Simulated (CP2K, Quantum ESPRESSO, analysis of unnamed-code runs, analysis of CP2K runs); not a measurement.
# Where K_Cl puts its levels in KCl (Fm-3m) (CP2K), part 2 of 2

Question: at which Fermi levels does K_Cl in KCl (Fm-3m) change its charge? Model: a cell of 64 host atoms with 1 Cl taken out and 1 K put in.

CP2K 2026.2; CP2K Gaussian and plane waves DFT, PBEsol, SR-DZVP basis, GTH potentials; charged supercells in a uniform background, point-charge correction with alignment at far sites; energies and band edges count from a defect-free reference that was run again at each level.

So far. Step 2 (Band edges): The gap at this level is 5.01 eV.

**3. Relaxing each charge state (continued)**

Level of this step: CP2K Gaussian and plane waves DFT, PBEsol, SR-DZVP basis, GTH potentials; relaxation of all atoms of a defect supercell at fixed charge in a uniform background (CP2K).

Step by step:

```csv
step,energy less that of the first step (eV)
0,0.0000
1,-0.8859
2,-1.3919
3,-1.4035
4,-1.4097
```

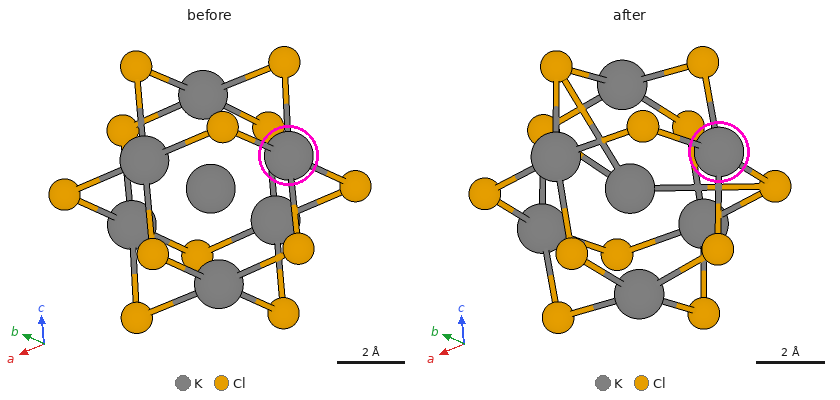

Before and after: the atoms that start within 5 Å of the centre. K25, which moves most, is ringed if it is among them.

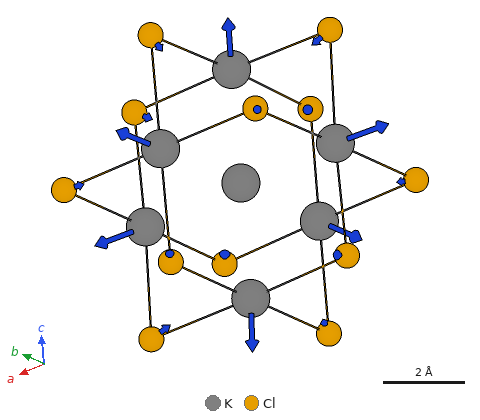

Displacements in the relaxation near the centre, exaggerated; the longest in the cell stands for 0.35 Å.

The atoms that moved most (Å):

```csv
atom,dx,dy,dz,length
K25,-0.348,-0.013,-0.010,0.348
K12,-0.013,-0.321,-0.007,0.322
K57,0.318,0.019,0.002,0.318
K28,0.032,0.308,0.014,0.310
K27,0.016,-0.023,0.298,0.299
K19,0.027,-0.015,-0.277,0.279
Cl29,0.075,0.025,-0.047,0.092
Cl53,-0.072,-0.033,0.046,0.091
```

Neighbours of K31 at the end:

```csv
atom,distance (Å)
K27,3.416
K28,3.435
K25,3.439
K57,3.453
K12,3.457
K19,3.478
Cl32,4.314
Cl61,4.317
Cl14,4.331
Cl62,4.334
Cl16,4.334
Cl29,4.339
Cl30,4.339
Cl24,4.374
```

Energies on the run's own zero. States near gap, by row:

```csv
spin,k,band,energy (eV),filled by count
up,0,253,-0.1054,1
up,0,254,1.00e-4,1
up,0,255,0.0013,1
up,0,256,0.0016,1
up,0,257,3.779,1
up,0,258,5.262,0
up,0,259,5.914,0
up,0,260,5.929,0
up,0,261,5.949,0
down,0,252,-0.1051,1
down,0,253,-0.1042,1
down,0,254,0.0013,1
down,0,255,0.0024,1
down,0,256,0.0027,1
down,0,257,4.311,0
down,0,258,5.356,0
down,0,259,6.188,0
down,0,260,6.194,0
```

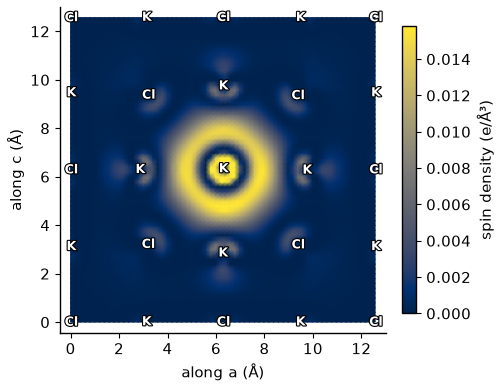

Spin density in the ac plane at fractional y = 0.500, through the centre, with atoms of K and Cl within 0.45 Å of it.

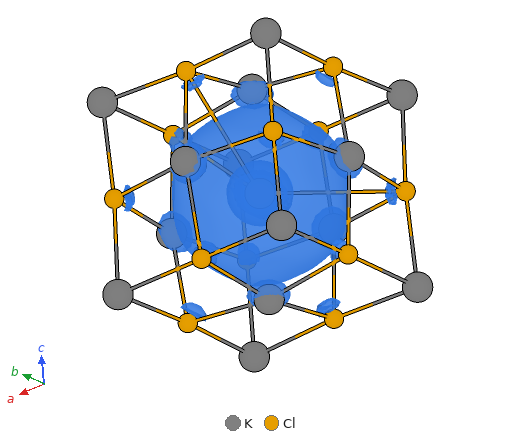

Surface of spin density = 0.0036 e/Å³, which holds about 70 % of the integral of its size. Atoms within 5.5 Å of the centre are drawn.

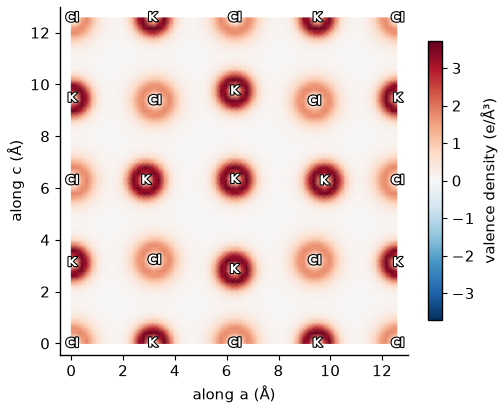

Valence density in the ac plane at fractional y = 0.500, through the centre, with atoms of K and Cl within 0.45 Å of it. It is the smooth field of the valence electrons, not physical close to the nuclei.

The states that were run, at the zone centre alone, on 1 thread of Arm Neoverse V1, shared host:

```csv
charge,moment (μB),outcome,structures computed,largest displacement of a host atom from its site (Å),lowest empty less highest filled level (eV)
+2,0,converged,6,0.36,3.86
0,0,converged,6,0.29,1.06
+1,1,converged,5,0.31,0.53
```

Against the host's sites the lattice moves most at charge +2 (0.36 Å); the smallest move among the states is 0.29 Å.

**4. Corrections and levels**

A charged cell interacts with its images and the background. The point-charge term, screened by the static dielectric constant, takes that out, and the potential far from the defect is aligned with the host's. Chemical potentials: Cl (Cl2 molecule) and K (bcc), run alike.

By state, in eV; the first energy still holds the atoms taken out or put in:

```csv
charge,moment (μB),"energy over the host, electrons at the valence top",point-charge term,potential shift at far sites,its spread,correction
0,0,-354.681,0.000,-,-,0.000
+1,1,-359.048,0.307,0.015,0.035,0.322
+2,0,-362.964,1.229,-0.039,0.060,1.152
```

Potentials at atomic sites for charge +1, some of the atoms; distances and the model charge refer to the site on which the defect was built:

```csv
atom,distance from that site (Å),potential less the host's (eV),point-charge model (eV)
K19,3.431,-0.165,-0.216
Cl14,4.326,0.072,-0.066
Cl32,4.357,0.070,-0.062
K50,5.444,0.193,0.044
K42,5.476,0.181,0.046
K20,7.023,0.068,0.077
K49,7.032,0.067,0.077
Cl54,7.667,0.170,0.114
Cl38,7.681,0.160,0.115
Cl55,8.879,0.089,0.126
K52,9.421,0.189,0.150
```

Over the charge states the far sites scatter by a standard deviation of up to 0.06 eV about the model once its mean shift is taken off, which is the uncertainty of the alignment.

Limit set by the element alone; other compounds of these elements are not counted. Chemical potentials from the elements' reference states: Cl 0.00 eV, K -4.10 eV. Formation energies (Cl-rich), with the Fermi level at the valence top and at the conduction bottom (gap 5.01 eV):

```csv
charge,at valence top (eV),at conduction bottom (eV),correction included (eV)
+2,3.28,13.31,1.15
+1,6.37,11.38,0.32
0,10.41,10.41,0.00
```

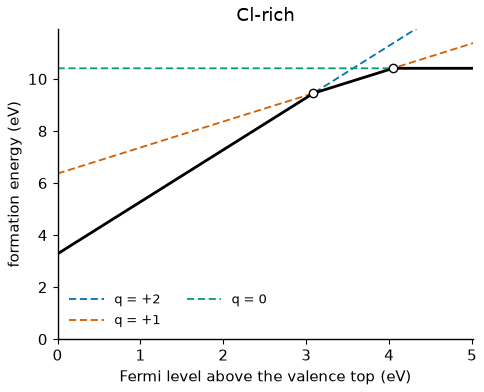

Formation energy against Fermi level; the thick line follows the lowest charge state and circles mark the transition levels.

Limit set by the element alone; other compounds of these elements are not counted. Chemical potentials from the elements' reference states: K 0.00 eV, Cl -4.10 eV. Formation energy by charge state (K-rich; gap 5.01 eV):

```csv
charge,at valence top (eV),at conduction bottom (eV),correction included (eV)
+2,-4.93,5.10,1.15
+1,-1.84,3.17,0.32
0,2.20,2.20,0.00
```

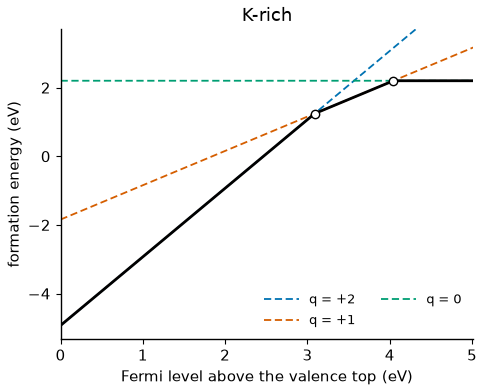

Formation energy against Fermi level; the thick line follows the lowest charge state and circles mark the transition levels.

So at this level: (+2/+1) at 3.09 eV (3.92 without the correction) and (+1/0) at 4.04 eV (4.37 without the correction), in a gap of 5.01 eV. At the zone centre alone a defect band is sampled at one point, which in cells of this size can move these levels by tenths of an eV or more.

Charge transition levels, in eV, zero at the valence-band top of the host:

```csv
,conduction bottom,valence top
K_Cl,5.01,0.00
```

```csv
,level,energy (eV)
K_Cl,(+2/+1),3.09
K_Cl,(+1/0),4.04
```

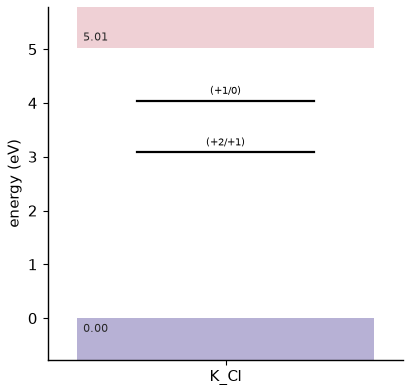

Charge transition levels. Shaded: valence and conduction bands.

**5. Results**

```
gap of the host (CP2K, PBEsol)                  : 5.01 eV
level (plus 2/plus 1), CP2K, PBEsol, SR-DZVP, Γ : 3.09 eV above the valence top
level (plus 1/0), CP2K, PBEsol, SR-DZVP, Γ      : 4.04 eV above the valence top
```

What this shows: At the level trusted most (CP2K, PBEsol, SR-DZVP, Γ) the charge changes at 3.09 eV (+2/+1) and 4.04 eV (+1/0) above the valence top, in a gap of 5.01 eV. Of the charges placed (0, +1 and +2), the lowest changes at 3.09 eV (+2/+1) and 4.04 eV (+1/0) above the valence top, in a gap of 5.01 eV. Run too, but set aside: CP2K, HSE06, UZH-DZVP, ADMM, Γ (with potassium this set-up gives total energies about 60 eV a K atom above the first level, unlike all other elements run alike, and the cause was not found). CP2K warns that the screened exchange reaches further than half the cell and that total energies may suffer; neither this nor the small auxiliary basis was tested against a larger cell or plane waves, so the hybrid's gap and levels are rough. The formation energy turns negative for some Fermi levels (K-rich), which would push the Fermi level away from there. Only the charges 0, +1 and +2 were placed; others may be stable too. Keep in mind: sampling at the zone centre alone can move energies of charged and open-shell states by tenths of an eV or more in cells of this size; PBEsol makes the gap too small and tends to spread out bound carriers; where a gas molecule sets a chemical potential or the host's formation energy, its binding is uncorrected.

[Logs are printed without paths, hosts, clocks, repeated set-up lines and the standing remarks that a program may print on its own settings, such as how far it seeks lower states.]

[Hosts, paths, dates, database ids (printed as entryN), source tags and the programs' standing remarks are cut or masked in the printed files.]

[For some hosts the program warned that the k-mesh of the response run may be too coarse for force constants and the static dielectric constant; such warnings are not shown here.]

[Charge tables in the logs are Mulliken or Hirshfeld populations, whose sizes and signs can differ; where basis functions stand at a vacancy, SIESTA counts their charge against the missing atom's valence.]

[In relaxation paths of CP2K, step 0 can be the structure after the first move, since the trajectory file begins there, and the last row can be the final structure solved once more.]

[This study's Quantum ESPRESSO runs used version 7.5.]
